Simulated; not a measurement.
## Angle-resolved view of monolayer VO2F

How far below the vacuum do the levels of monolayer VO2F lie, and where along the normal do they sit?

Program: an electronic-structure code. Level of theory: DFT, r2SCAN+U, plane-wave PAW, default files, scalar-relativistic, in the first sound run; inputs show where later runs differ. Results are calculated unless marked as measured.

## Step 1: Set-up

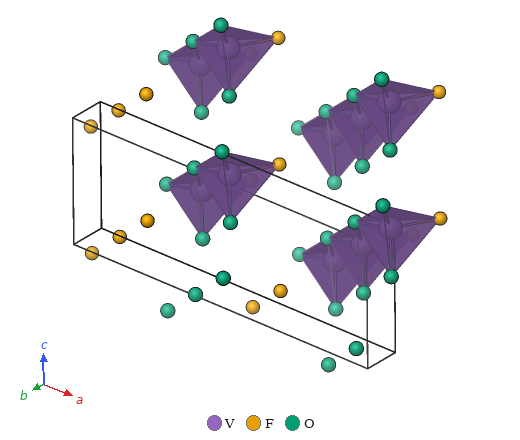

Start, viewed slightly off an axis; vanadium purple, fluorine orange, oxygen teal. 1×2×2 cells are drawn. This picture shows the conventional cell, with its axes. Bonds to atoms that aren't drawn are left out. Some periodic images of atoms are drawn too.

## Step 2: The crystal that the slab is cut from

The crystal itself, as given and without relaxation, is the reference for what the surface changes.

Input file input.yaml:

```yaml
crystal:
  lattice:
    - [5.383408, -1.594244, 0.0]
    - [5.383408, 1.594244, 0.0]
    - [-1.476561, 0.0, 3.975826]
  atoms:
    - { symbol: V, position: [0.013001, 0.013001, 0.030661], spin: 2.0 }
    - { symbol: F, position: [0.842663, 0.842663, 0.786225] }
    - { symbol: O, position: [0.585716, 0.585716, 0.98895] }
    - { symbol: O, position: [0.011883, 0.011883, 0.411973] }
magnetization:
  spin_polarized: true
kpoints:
  mp_grid: { grid: [10, 10, 8] }
scf:
  occupations: { method: fermi_dirac, width: 0.02 }
  n_extra_bands: 12
hamiltonian:
  xc: r2scan
  pseudopotentials: { kind: paw }
  hubbard: [{ species: V, l: d, u_eff: 1.6 }]
output:
  forces: true
  stress: true
  efg: { contact_densities: true }
  dos:
    projected: true
    de: 0.05
    e_range: [-30, 12]
    nscf_kmesh: { grid: [14, 14, 10] }
```

On the command line:

```bash
> dft run input.yaml --threads 2 --pin off --max-ram 4096MiB --backend cpu --events-out ev --progress --plain --runs-dir out
```

Numbers of over 12 decimals in the logs are rounded to 6 here.

The log of the run:

```text
V: projections on atomic orbitals take those of the free atom [Ne] 3s2 3p6 3d3 4s2, of charge +0.00 (hamiltonian.pseudopotentials.projection_atoms); the dataset's partial waves leave at most 5.8e-7 of an orbital's norm unspanned inside its sphere
F: projections on atomic orbitals take those of the free atom [He] 2s2 2p5, of charge +0.00 (hamiltonian.pseudopotentials.projection_atoms); the dataset's partial waves leave at most 1.6e-8 of an orbital's norm unspanned inside its sphere
O: projections on atomic orbitals take those of the free atom [He] 2s2 2p4, of charge +0.00 (hamiltonian.pseudopotentials.projection_atoms); the dataset's partial waves leave at most 1.9e-8 of an orbital's norm unspanned inside its sphere
scf.n_extra_bands = 12 over 16 filled bands (N_el = 32.0): the run solves 28 bands
Engine: dft, x86_64-unknown-linux-gnu
Pseudopotentials: kind: paw
Pseudopotential: V, paw, valence charge 13, recommended cutoff 500 eV (meta_gga), V.paw
Pseudopotential: F, paw, valence charge 7, recommended cutoff 500 eV (meta_gga), F.paw
Pseudopotential: O, paw, valence charge 6, recommended cutoff 500 eV (meta_gga), O.paw
Functional definition: r2SCAN
  parameter k0 = 0.174
  parameter k1 = 0.065
  parameter a1 = 4.9479
  exchange = r2scan_x(k0 = k0, k1 = k1, a1 = a1)
  correlation = r2scan_c
Crystal: 4 atoms, lattice volume = 68.245 Å³
Basis set: ecut = 500 eV, 1741 PW (Γ), exchange–correlation on 180×180×128 points (64 copies of the dense FFT grid, shifted against one another)
Bands: 28, of which v1, the nominal top of the filled ones, is band 16 counted from 1 (15 counted from 0)
Symmetry: 2 space group operations
Space group: Cm (ITA 8), of the structure as read, at distance tolerance 4.1e-5 Å
Magnetic group: BNS 8.32 (UNI 39), of the structure as read, at distance tolerance 4.1e-5 Å
k-points: 227 of 800 (time reversal used)
Non-local potential: V, projectors of the file, l = 0: 3, l = 1: 2, l = 2: 3, l = 3: 1
Non-local potential: F, projectors of the file, l = 0: 2, l = 1: 2, l = 2: 1
Non-local potential: O, projectors of the file, l = 0: 2, l = 1: 2, l = 2: 1
PAW form: soft (Blöchl's): semilocal exchange-correlation on the pseudo side does not see the compensation charge
PAW frozen core: V, regenerated for the run's functional (the file was generated under x = pbe(κ = 0.804, μ = 0.219515), c = pbe(β = 0.066725))
PAW frozen core: F, regenerated for the run's functional (the file was generated under x = pbe(κ = 0.804, μ = 0.219515), c = pbe(β = 0.066725))
PAW frozen core: O, regenerated for the run's functional (the file was generated under x = pbe(κ = 0.804, μ = 0.219515), c = pbe(β = 0.066725))
PAW one-centre angular grid: V, 590 points (default); XC on 160 Gauss nodes
PAW one-centre angular grid: F, 302 points (default); XC on 160 Gauss nodes
PAW one-centre angular grid: O, 302 points (default); XC on 160 Gauss nodes
Initial density: superposition of atomic densities (chi_scale 0.1, normalization cell, long waves kept (reshape's long-wave potential 0.23 eV rms))
Starting moments: Σ|m| = 2 μB on 1 of 4 sites
Initial wavefunctions: pseudopotential atomic-orbital guess
Functional: x = r2scan, c = r2scan; τ floored in thin density (d = 2e-4 eV/Å³)
SCF iter   1: F=—  HF=-4873.585493 eV  |F-HF|=—  |Δ(HF+E_count)|=         —  Δρ=2.23e-1 (↑2.23e-1 ↓1.87e-1)  dr2=1.61e2  dr2_τ=1.35e0  dr2_m=4.73e-1  M=1.252 μB ∫|m|=2.440 μB  β_m=0.30  ethr=3.10e-3  ⟨swp⟩=6.5  Hψ=60523  notcnv=0  defer=57
preconditioner: auto → none  [metal: Δε(μ)=0.001 eV  Ē_g=17.298 eV  σ=0.020 eV  W_gap=0.01  n_scr=12 (ndim 8)  ℏωp=22.0 eV  f_vac=0.223  D(μ)=5.05/eV (n_scr^D=58)  sad-step TF]
SCF iter   2: F=—  HF=-4866.524605 eV  |F-HF|=—  |Δ(HF+E_count)|=    7.06e0  Δρ=1.36e-1 (↑1.36e-1 ↓7.51e-2)  dr2=1.82e1  dr2_τ=1.02e0  dr2_m=2.36e0  M=0.000 μB ∫|m|=0.722 μB  β_m=0.30  ethr=3.10e-3  ⟨swp⟩=4.0  Hψ=35598  notcnv=0  defer=2733  κ⁻¹=1.0e0(r=1)
SCF iter   3: F=—  HF=-4864.733758 eV  |F-HF|=—  |Δ(HF+E_count)|=    1.79e0  Δρ=6.89e-2 (↑6.89e-2 ↓5.97e-2)  dr2=6.37e0  dr2_τ=2.16e-1  dr2_m=7.45e-1  M=0.000 μB ∫|m|=1.278 μB  β_m=0.30  ethr=3.10e-3  ⟨swp⟩=3.0  Hψ=28361  notcnv=0  defer=2963  κ⁻¹=9.3e-2(r=2)
SCF iter   4: F=—  HF=-4864.315300 eV  |F-HF|=—  |Δ(HF+E_count)|=   4.18e-1  Δρ=6.10e-2 (↑6.10e-2 ↓2.77e-2)  dr2=2.71e0  dr2_τ=8.20e-2  dr2_m=6.34e-1  M=0.000 μB ∫|m|=0.827 μB  β_m=0.30  ethr=3.10e-3  ⟨swp⟩=2.1  Hψ=23066  notcnv=0  defer=2872  κ⁻¹=3.8e-3(r=3)
SCF iter   5: F=—  HF=-4864.123625 eV  |F-HF|=—  |Δ(HF+E_count)|=   1.92e-1  Δρ=3.06e-2 (↑3.06e-2 ↓1.90e-2)  dr2=3.19e-1  dr2_τ=1.58e-2  dr2_m=2.99e-1  M=0.000 μB ∫|m|=0.846 μB  β_m=0.30  ethr=3.10e-3  ⟨swp⟩=2.0  Hψ=24330  notcnv=0  defer=2910  κ⁻¹=7.7e-4(r=4)
SCF iter   6: F=—  HF=-4864.174254 eV  |F-HF|=—  |Δ(HF+E_count)|=   5.06e-2  Δρ=2.07e-2 (↑2.07e-2 ↓1.54e-2)  dr2=8.53e-2  dr2_τ=5.51e-3  dr2_m=1.78e-1  M=0.000 μB ∫|m|=0.765 μB  β_m=0.30  ethr=9.97e-4  ⟨swp⟩=2.5  Hψ=15400  notcnv=0  defer=2910  κ⁻¹=7.4e-5(r=5)
SCF iter   7: F=—  HF=-4864.219500 eV  |F-HF|=—  |Δ(HF+E_count)|=   4.52e-2  Δρ=1.52e-2 (↑1.52e-2 ↓1.21e-2)  dr2=2.18e-2  dr2_τ=2.83e-3  dr2_m=1.12e-1  M=0.000 μB ∫|m|=0.687 μB  β_m=0.30  ethr=2.66e-4  ⟨swp⟩=2.2  Hψ=18570  notcnv=0  defer=2965  κ⁻¹=8.2e-6(r=6)
SCF iter   8: F=—  HF=-4864.244873 eV  |F-HF|=—  |Δ(HF+E_count)|=   2.54e-2  Δρ=1.14e-2 (↑9.63e-3 ↓1.14e-2)  dr2=3.22e-3  dr2_τ=1.63e-3  dr2_m=6.91e-2  M=0.000 μB ∫|m|=0.630 μB  β_m=0.30  ethr=6.80e-5  ⟨swp⟩=2.5  Hψ=17208  notcnv=0  defer=2972
Mixer restart at iter 8: flushing history
spin-set hold released at iteration 8 (site moments contracting): the magnetisation degrees of freedom join the quasi-Newton model from the next iteration; the mixer history was flushed
SCF iter   9: F=—  HF=-4864.260828 eV  |F-HF|=—  |Δ(HF+E_count)|=   1.60e-2  Δρ=1.01e-2 (↑1.01e-2 ↓7.76e-3)  dr2=6.57e-3  dr2_τ=1.19e-3  dr2_m=4.96e-2  M=0.000 μB ∫|m|=0.560 μB  β_m=0.30  ethr=1.01e-5  ⟨swp⟩=2.1  Hψ=15806  notcnv=0  defer=2972  κ⁻¹=1.0e0(r=1)
[...]
SCF iter  22: F=-4864.307236 eV  HF=-4864.307236 eV  |F-HF|=4.35e-9  |Δ(HF+E_count)|=   7.85e-9  Δρ=3.23e-6 (↑3.10e-6 ↓3.23e-6)  dr2=1.28e-9  dr2_τ=2.24e-10  dr2_m=5.67e-9  M=0.000 μB ∫|m|=0.000 μB  β_m=0.30  ethr=2.74e-11  ⟨swp⟩=1.7  Hψ=31329  notcnv=0  κ⁻¹=3.3e-5(r=8)
iter 23 did not close the SCF: its close was put off for a magnetic moment that had not settled (scf_convergence_deferred on its scf_iter line)
SCF iter  23: F=-4864.307236 eV  HF=-4864.307236 eV  |F-HF|=1.95e-9  |Δ(HF+E_count)|=   4.39e-9  Δρ=2.35e-6 (↑2.35e-6 ↓1.87e-6)  dr2=3.91e-10  dr2_τ=1.17e-10  dr2_m=2.65e-9  M=0.000 μB ∫|m|=0.000 μB  β_m=0.30  ethr=3.99e-12  ⟨swp⟩=1.2  Hψ=31348  notcnv=0  κ⁻¹=3.4e-5(r=8)
iter 24 did not close the SCF: its close was put off for a magnetic moment that had not settled (scf_convergence_deferred on its scf_iter line)
SCF iter  24: F=-4864.307236 eV  HF=-4864.307236 eV  |F-HF|=4.55e-10  |Δ(HF+E_count)|=   2.83e-9  Δρ=1.09e-6 (↑1.09e-6 ↓1.04e-6)  dr2=9.89e-11  dr2_τ=2.73e-11  dr2_m=6.72e-10  M=0.000 μB ∫|m|=0.000 μB  β_m=0.30  ethr=1.22e-12  ⟨swp⟩=1.3  Hψ=33335  notcnv=0  κ⁻¹=1.3e-5(r=8)
iter 25 did not close the SCF: its close was put off for a magnetic moment that had not settled (scf_convergence_deferred on its scf_iter line)
SCF iter  25: F=-4864.307236 eV  HF=-4864.307236 eV  |F-HF|=1.56e-10  |Δ(HF+E_count)|=  5.31e-10  Δρ=4.90e-7 (↑4.83e-7 ↓4.90e-7)  dr2=2.90e-11  dr2_τ=3.69e-12  dr2_m=1.39e-10  M=0.000 μB ∫|m|=0.000 μB  β_m=0.30  ethr=1.00e-12  ⟨swp⟩=1.1  Hψ=32000  notcnv=0  κ⁻¹=8.2e-6(r=8)
iter 26 did not close the SCF: its close was put off for a magnetic moment that had not settled (scf_convergence_deferred on its scf_iter line)
SCF iter  26: F=-4864.307236 eV  HF=-4864.307236 eV  |F-HF|=7.82e-11  |Δ(HF+E_count)|=  1.51e-10  Δρ=2.99e-7 (↑2.99e-7 ↓2.82e-7)  dr2=7.27e-12  dr2_τ=1.62e-12  dr2_m=4.94e-11  M=0.000 μB ∫|m|=0.000 μB  β_m=0.30  ethr=1.00e-12  ⟨swp⟩=1.0  Hψ=26964  notcnv=0  κ⁻¹=2.5e-5(r=8)
SCF iter  27: F=-4864.307236 eV  HF=-4864.307236 eV  |F-HF|=3.73e-11  |Δ(HF+E_count)|=  5.82e-11  Δρ=2.16e-7 (↑2.16e-7 ↓2.16e-7)  dr2=2.12e-12  dr2_τ=9.61e-13  dr2_m=2.85e-11  M=0.000 μB ∫|m|=0.000 μB  ethr=1.00e-12  ⟨swp⟩=1.0  Hψ=24243  notcnv=0
SCF 1 converged in 27 iterations: F = -4864.307236 eV  dr2 = 2.12e-12
  greatest PAW one-centre occupation: 1.000 electrons in one spin orbital (limit 2), on the V atom at site 0 (counted from 0), in its partial waves of l = 0
WARN: the starting moments were not kept: the SCF closed with an absolute magnetisation of 8.3e-6 μB, where they sum to 2 μB in size (1 site). That is at most 0.1 of that sum. Measured as dr2_m measures the in/out step, that magnetisation stands 3.6e-11 eV from none, at or under the dr2_threshold of 1.0e-7 eV: it is no larger than a step whose dr2_m would equal this threshold. The system may hold no moment; this SCF  [...]
this state was not tested for a lower state beside it, because the mixer in use, unlike msr1, does not test its closes by its own steps (another_mixer; see scf.mixing.algorithm and scf.lower_state_search)
NSCF: frozen V_eff on 534 k-points
SCF converged after 27 iterations
Magnetization: 0.0000 μB (16.0000 up, 16.0000 down)
Absolute magnetization: 0.0000 μB (∫|ρ↑−ρ↓|, with the PAW one-centre terms)
Spin contamination: 0.0000 ħ² per cell (⟨S²⟩ above its minimum at these occupations)
Per-site moments (μB) at R_I (Å): [(5.177304956010422e-7, 0.668842), (6.604490521642922e-7, 0.727967), (8.208824247996416e-7, 0.747330), (-3.025317467764467e-6, 0.668842)]
Free energy (F): -4864.307236 eV
Harris-Foulkes:  -4864.307236 eV  (|F-HF|=3.73e-11)
Internal energy: -4864.307236 eV  (E = F + TS)
E sigma→0 (E₀):  -4864.307236 eV
Fermi energy:    1.533098 eV
--- Per-component energies (eV) ---
  E_band       = -525.316127
  E_kinetic    = 887.901778
  E_local      = -3841.384583  (includes V_loc(G=0)·N_el)
  E_nonlocal   = 114.798468
  E_hartree    = 1562.511424
  E_xc         = -349.625873
  E_vxc        = -509.200308  (∫ρ·V_xc dr)
  E_hubbard    = 1.705060  (on-site DFT+U / exact-exchange correction)
  E_vhub       = 0.906208  (the Hubbard potential's part of the band-sum identity)
  E_paw        = -1638.561005  (= ΣΔE_a)
  E_vpaw       = -339.090588  (= ΣTr[D̂ρ^β])
  E_aug_tail   = 0.003092  (compensation charges beyond the density's cutoff)
  E_vtau       = 35.726922  (kinetic-family band-sum trace: ∫τ·v_τ [+ j·A + Jᵃ·Aᵃ] dr)
  E_ewald      = -1601.294543
  E_core_change = -0.361054  (= ΣΔE_core)
  E_smearing   = -0.000000  (= −TS)
  E_closure    = -0.000000  (closes the sum)
  Σ components = -4864.307236   (vs F -4864.307236, Δ=0.00e0)
--- Forces (eV/Å), atoms counted from 1 ---
  atom   1  V     -0.72740238    -0.00000000     1.07956055
  atom   2  F      0.89064684    -0.00000000     0.53717276
  atom   3  O     -0.82000476    -0.00000000     0.16482882
  atom   4  O      0.65676111     0.00000000    -1.78155482
  max |Σ_I F_I| component: 7.31e-6 eV/Å
--- Stress (GPa, compression-positive) ---
       -5.913302      -0.000000       0.811117
       -0.000000      -6.210834       0.000000
        0.811149       0.000000      -8.468263
  P = ⅓ Tr σ = -6.8641 GPa (-68.641 kbar)
--- PAW observables at the nuclei: V_zz in 10²¹ V/m², potentials from the cell's mean, atoms counted from 1 ---
  atom   1  V  V_zz =    +5.181065   η = 0.0964   by run symmetry: allowed
            electrostatic potential = -2679.840855 V   contact ρ = 65948.154576 e/Å³   contact ρ_s (e/Å³): all electrons +0.000007, valence +0.000008
  atom   2  F  V_zz =    +8.915682   η = 0.6234   by run symmetry: allowed
            electrostatic potential = -733.056231 V   contact ρ = 3122.430937 e/Å³   contact ρ_s (e/Å³): all electrons +0.000003, valence +0.000005
  atom   3  O  V_zz =    -5.423827   η = 0.6618   by run symmetry: allowed
            electrostatic potential = -616.207134 V   contact ρ = 2154.045857 e/Å³   contact ρ_s (e/Å³): all electrons -0.000000, valence +0.000002
  atom   4  O  V_zz =    -0.308052   η = 0.5100   by run symmetry: allowed
            electrostatic potential = -616.321959 V   contact ρ = 2156.969798 e/Å³   contact ρ_s (e/Å³): all electrons -0.000030, valence -0.000037
--- Band table (eV; the first three rows and the last of 454) ---
  k-point 0 ↑: bands = [... 12 lower, -1.9983, -1.4979, -0.8779, -0.8127, 3.2583, 3.7740, 5.2766, 5.8364, ... 8 higher]
  k-point 1 ↑: bands = [... 12 lower, -2.2168, -1.3415, -0.8786, -0.6709, 3.3108, 3.8041, 5.2989, 5.9395, ... 8 higher]
  k-point 2 ↑: bands = [... 12 lower, -2.2424, -1.2351, -0.8806, -0.4181, 3.4388, 3.8739, 5.3550, 5.9814, ... 8 higher]
  k-point 226 ↓: bands = [... 12 lower, -2.2943, -1.2452, -0.8763, -0.1787, 3.6248, 4.0103, 5.3005, 5.9479, ... 8 higher]
Occupation matrices written to <dir>
```

The job ended after 2.7 min (2 threads of Intel Xeon 6975P-C (Granite Rapids), shared host; peak memory 2 GiB).

Numbers from this step:

| Item | Value |
| --- | --- |
| free energy | -4864.3072 eV |
| Fermi energy | 1.533 eV |
| symmetry operations | 2 |
| pressure | -6.864 GPa |
| gap on the k-mesh | 2.723 eV |
| zero of energy | valence-band maximum |
| share of occupied states in no projected shell | 0.0042 of the occupied states in the window |

Simulated valence spectra by photon energy, shown to 13 eV, since a deeper line would dwarf them at some energies; the 100 % can be that line's tail at the edge; this run's widths, added to any smearing of the DOS itself: Gaussian 0.3 eV, Lorentzian 0.2 eV plus 0.05 an eV of depth. The intensity by binding energy, zero at the valence-band maximum; values in % of the maximum within 13 eV:

| binding energy (eV) | 21.2 eV | 60 eV | 150 eV | 1486.7 eV | 5950 eV |
| --- | --- | --- | --- | --- | --- |
| 0 | 27.4 | 19.3 | 15.4 | 13.3 | 11.7 |
| 2 | 55.4 | 45.4 | 40.6 | 40.6 | 41.5 |
| 4 | 90.3 | 90.9 | 91.3 | 92.2 | 93.5 |
| 6 | 2.08 | 2.05 | 2.08 | 3.22 | 5.09 |
| 8 | 0.668 | 0.710 | 0.802 | 2.50 | 5.30 |
| 10 | 0.334 | 0.443 | 0.611 | 3.29 | 7.69 |
| 12 | - | 0.436 | 0.760 | 5.66 | 13.6 |

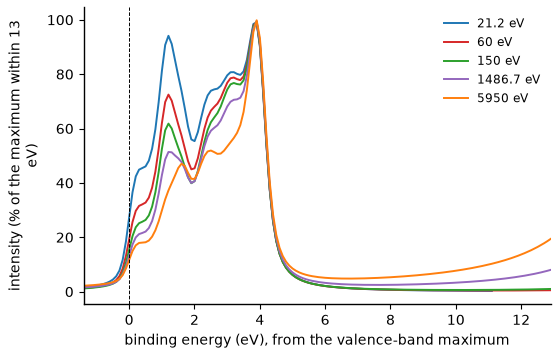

Intensity against binding energy.

The spectra weight each projected shell by its atomic cross section (Dirac–Hartree–Slater) and angular factor, for linear light with the analyser at 30° from the polarisation. Broadening, on top of any smearing of the DOS itself: a Gaussian of 0.3 eV and a Lorentzian of 0.2 eV plus 0.05 times the binding energy (full widths), Fermi edge at 300 K. Curves are cut 10 eV under the photon energy, above any shell that the free atom's threshold puts out of reach, or at the lower edge of the window: 11.2 eV at 21.2 eV, 24.1 eV at 60 eV, 24.1 eV at 150 eV, 24.1 eV at 1486.7 eV and 24.1 eV at 5950 eV. Dipole terms alone, which is rough above 3 keV; no background, satellites or final-state effects.

How the area divides among the shells (%):

| shell | 21.2 eV | 60 eV | 150 eV | 1486.7 eV | 5950 eV |
| --- | --- | --- | --- | --- | --- |
| V 4s | 0.0 | 0.1 | 0.1 | 1.1 | 2.9 |
| V 3d | 10.1 | 15.8 | 18.1 | 4.0 | 0.6 |
| F 2s | 0.0 | 3.9 | 10.9 | 36.8 | 43.1 |
| F 2p | 23.8 | 29.2 | 25.5 | 5.9 | 1.5 |
| O 2s | 0.0 | 8.7 | 18.3 | 47.1 | 50.7 |
| O 2p | 66.0 | 42.3 | 27.0 | 4.8 | 1.1 |

The starting moments died away, so the state found is non-magnetic.

(Continued in part 2 of 5.)

[Logs are printed without paths, hosts, clocks, repeated set-up lines and the standing remarks that a program may print on its own settings, such as how far it seeks lower states.]

[Hosts, paths, dates, database ids (printed as entryN), source tags and the programs' standing remarks are cut or masked in the printed files.]

[Maps of the electrostatic potential energy from the program leave out the sawtooth potential of an applied field or a dipole correction, so their vacuum need not be flat; work functions include it.]
